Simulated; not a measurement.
**PtSe$_{2}$: single-point calculation**

System: PtSe$_{2}$ (3 atoms in the cell).
Method: DFT, PBEsol, plane waves, PAW, no spin polarisation.

The structure derives from an entry of the Crystallography Open Database.

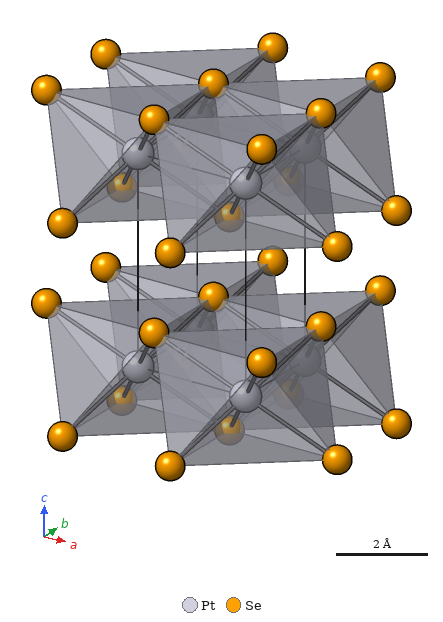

Fig. 1: The input geometry (polyhedral view of the cell of the calculation, seen slightly off an axis; polyhedra are completed across the faces of the cell).

## Input file
```yaml
crystal:
  lattice:
    - [3.7603063796, 0.0, 0.0]
    - [-1.8801531898, 3.2565208507, 0.0]
    - [0.0, 0.0, 4.8632411496]
  atoms:
    - { symbol: Pt, position: [0.0, 0.0, 0.0] }
    - { symbol: Se, position: [0.3333333333, 0.6666666667, 0.2607783459] }
    - { symbol: Se, position: [0.6666666667, 0.3333333333, 0.7392216541] }
basis:
  ecutwfc: 420
kpoints:
  mp_grid: { grid: [9, 9, 7] }
hamiltonian:
  xc: pbesol
scf:
  occupations: { method: methfessel_paxton, width: 0.3 }
output:
  forces: true
  eigenvalues: true
  stress: true
```

Machine: 2 threads of Arm Neoverse V2, 24 GiB of memory available, shared host.

Launched with:
```bash
dft run input.yaml --threads 2 --pin off --max-ram 5632MiB --backend cpu --events-out ev --progress --plain --runs-dir out
```

## The program's output
```
Engine: dft, aarch64-unknown-linux-gnu
Pseudopotentials: kind: paw
Pseudopotential: Pt, paw, valence charge 18, recommended cutoff 420 eV (normal), Pt.paw
Pseudopotential: Se, paw, valence charge 16, recommended cutoff 420 eV (normal), Se.paw
Functional definition: PBEsol
  exchange = pbesol_x
  correlation = pbesol_c
Crystal: 3 atoms, lattice volume = 59.553 Å³
Basis set: ecut = 420 eV, 1169 PW (Γ), exchange–correlation on 54×54×72 points (8 copies of the dense FFT grid, shifted against one another)
Bands: 30, of which v1, the nominal top of the filled ones, is band 25 counted from 1 (24 counted from 0)
Symmetry: 12 space group operations
Space group: P-3m1 (ITA 164), of the structure as read, at distance tolerance 3.9e-5 Å
k-points: 69 of 567
Non-local potential: Pt, projectors of the file, l = 0: 3, l = 1: 2, l = 2: 2, l = 3: 1
Non-local potential: Se, projectors of the file, l = 0: 2, l = 1: 2, l = 2: 3, l = 3: 1
PAW form: soft (Blöchl's): semilocal exchange-correlation on the pseudo side does not see the compensation charge
PAW frozen core: Pt, regenerated for the run's functional, and the local potential with it (the file was generated under x = pbe(κ = 0.804, μ = 0.2195149727645171), c = pbe(β = 0.06672455060314922))
PAW frozen core: Se, regenerated for the run's functional, and the local potential with it (the file was generated under x = pbe(κ = 0.804, μ = 0.2195149727645171), c = pbe(β = 0.06672455060314922))
PAW one-centre angular grid: Pt, 590 points (default); XC on 64 Gauss nodes
PAW one-centre angular grid: Se, 590 points (default); XC on 64 Gauss nodes
Initial density: superposition of atomic densities (neutral atoms: chi_scale 0, normalization atom), corrected by the library's trained network
Initial wavefunctions: pseudopotential atomic-orbital guess
Functional: x = pbesol(κ = 0.804, μ = 0.12345679012345678), c = pbesol(β = 0.046)
SCF iter   1: F=—  HF=-23233.468931 eV  |F-HF|=—  |Δ(HF+E_count)|=         —  Δρ=3.63e-3  dr2=8.09e-3  ethr=1.77e-3  ⟨swp⟩=5.0  Hψ=7463  notcnv=0
preconditioner: auto → LDOS  [metal: Δε(μ)=0.096 eV  Ē_g=10.079 eV  σ=0.300 eV  W_gap=0.26  n_scr=22 (ndim 8)  ℏωp=22.6 eV  f_vac=0.026  D(μ)=0.70/eV (n_scr^D=2)  β→1.0]
SCF iter   2: F=—  HF=-23233.470312 eV  |F-HF|=—  |Δ(HF+E_count)|=   1.38e-3  S|Δr|=    0.00e0  Δρ=2.55e-3  dr2=4.36e-3  ethr=1.62e-5  ⟨swp⟩=2.0  Hψ=4283  notcnv=0
SCF iter   3: F=—  HF=-23233.468451 eV  |F-HF|=—  |Δ(HF+E_count)|=   1.86e-3  S|Δr|=    0.00e0  Δρ=3.10e-4  dr2=5.69e-5  ethr=8.72e-6  ⟨swp⟩=2.0  Hψ=3721  notcnv=0
SCF iter   4: F=—  HF=-23233.468446 eV  |F-HF|=—  |Δ(HF+E_count)|=   4.64e-6  S|Δr|=    0.00e0  Δρ=1.03e-4  dr2=1.37e-5  ethr=1.14e-7  ⟨swp⟩=2.0  Hψ=3225  notcnv=0
SCF iter   5: F=—  HF=-23233.468444 eV  |F-HF|=—  |Δ(HF+E_count)|=   2.17e-6  S|Δr|=    0.00e0  Δρ=2.10e-5  dr2=1.91e-7  ethr=2.75e-8  ⟨swp⟩=2.0  Hψ=2676  notcnv=0
SCF iter   6: F=-23233.468444 eV  HF=-23233.468444 eV  |F-HF|=3.49e-9  |Δ(HF+E_count)|=   1.20e-7  S|Δr|=    0.00e0  Δρ=3.98e-6  dr2=6.44e-9  ethr=2.00e-10  ⟨swp⟩=5.3  Hψ=8511  notcnv=0
SCF 1 converged in 6 iterations: F = -23233.468444 eV  dr2 = 6.44e-9
  greatest PAW one-centre occupation: 1.000 electrons in one spin orbital (limit 2), on the Pt atom at site 0 (counted from 0), in its partial waves of l = 0
SCF converged after 6 iterations
Stability not checked: this state was not tested for a lower state beside it, because cold or Methfessel-Paxton smearing, or corrected tetrahedra, fill the levels in a way that the test cannot read (fill_not_monotonic; see scf.lower_state_search)
Free energy (F): -23233.468444 eV
Harris-Foulkes:  -23233.468444 eV  (|F-HF|=3.49e-9)
Internal energy: -23233.472012 eV  (E = F + TS)
E sigma→0 (E₀):  -23233.469336 eV
Entropy (-TS):   0.003568 eV (1.189 meV/atom)
Fermi energy:    13.471259 eV
--- Per-component energies (eV) ---
  E_band       = -947.472157
  E_kinetic    = 874.605892
  E_local      = -6546.672569  (includes V_loc(G=0)·N_el)
  E_nonlocal   = -980.506826
  E_hartree    = 3031.585273
  E_xc         = -467.325819
  E_vxc        = -499.089175  (∫ρ·V_xc dr)
  E_paw        = -13053.777427  (= ΣΔE_a)
  E_vpaw       = 141.019902  (= ΣTr[D̂ρ^β])
  E_aug_tail   = -0.001031  (compensation charges beyond the density's cutoff)
  E_ewald      = -6093.683387
  E_core_change = 2.303882  (= ΣΔE_core)
  E_smearing   = 0.003568  (= −TS)
  E_closure    = -0.000000  (closes the sum)
  Σ components = -23233.468444   (vs F -23233.468444, Δ=0.00e0)
--- Forces (eV/Å), atoms counted from 1 ---
  atom   1  Pt    -0.00000000     0.00000000     0.00000000
  atom   2  Se    -0.00000000    -0.00000000    -0.00500483
  atom   3  Se     0.00000000     0.00000000     0.00500483
  max |Σ_I F_I| component: 2.31e-18 eV/Å
--- Stress (GPa, compression-positive) ---
       -0.019574      -0.000000      -0.000000
        0.000000      -0.019574      -0.000000
       -0.000000      -0.000000      -0.040397
  P = ⅓ Tr σ = -0.0265 GPa (-0.265 kbar)
--- Band table (eV; the first three rows and the last of 69) ---
  k-point 0: bands = ["-85.9494", "-40.1616", "-40.1616", "-40.0639", "-35.0947", "-35.0947", "-35.0921", "-35.0921", "-35.0849", "-35.0849", "-35.0795", "-35.0795", "-35.0776", "-35.0772", "-2.2393", "0.8359", "6.2981", "7.1354", "7.1354", "9.6204", "9.6204", "11.0015", "12.4535", "12.4535", "14.2138", "14.6729", "14.6729", "16.7503", "17.5375", "20.6992"]
  k-point 1: bands = ["-85.9494", "-40.1616", "-40.1616", "-40.0640", "-35.0946", "-35.0946", "-35.0922", "-35.0922", "-35.0847", "-35.0847", "-35.0798", "-35.0798", "-35.0777", "-35.0771", "-2.1445", "0.5935", "6.6252", "7.1513", "7.1513", "9.6097", "9.6097", "10.9864", "12.3108", "12.3108", "13.6333", "14.8939", "14.8939", "16.9664", "18.0900", "20.6178"]
  k-point 2: bands = ["-85.9494", "-40.1616", "-40.1616", "-40.0640", "-35.0943", "-35.0943", "-35.0924", "-35.0924", "-35.0840", "-35.0840", "-35.0806", "-35.0806", "-35.0778", "-35.0769", "-1.8725", "0.0328", "7.1880", "7.1880", "7.4135", "9.5878", "9.5878", "10.9015", "12.0389", "12.0389", "12.5827", "15.3718", "15.3718", "17.5558", "19.0684", "20.3733"]
  k-point 68: bands = ["-85.9492", "-40.1679", "-40.1679", "-40.0634", "-35.0935", "-35.0934", "-35.0934", "-35.0926", "-35.0835", "-35.0824", "-35.0824", "-35.0820", "-35.0767", "-35.0767", "-0.1417", "-0.1417", "7.0132", "7.0132", "7.3002", "9.1092", "9.1092", "9.1926", "9.9804", "11.0154", "11.0154", "15.6300", "15.6300", "19.9141", "20.9902", "21.1262"]
```

## Summary

- outcome: converged
- space group (tolerance 0.01 Å): P-3m1 (164)
- electrons treated: 50
- free energy: −23233.4684 eV
- Fermi energy: 13.471 eV
- gap on the k-point mesh: none (metallic)
- pressure: −0.03 GPa
- largest force (length of the vector): 0.005 eV/Å
- wall time: 2.7 s (CPU time 4.9 s)
- peak memory: 0.39 GiB

Settings chosen away from the usual ones: scf.occupations.method set to methfessel_paxton (from gaussian); scf.occupations.width set to 0.3 (from 0.1). These settings are looser than, or depart from, a standard set-up, so the numbers are not reference values for this system. Spin–orbit coupling is left out, which matters for Pt.
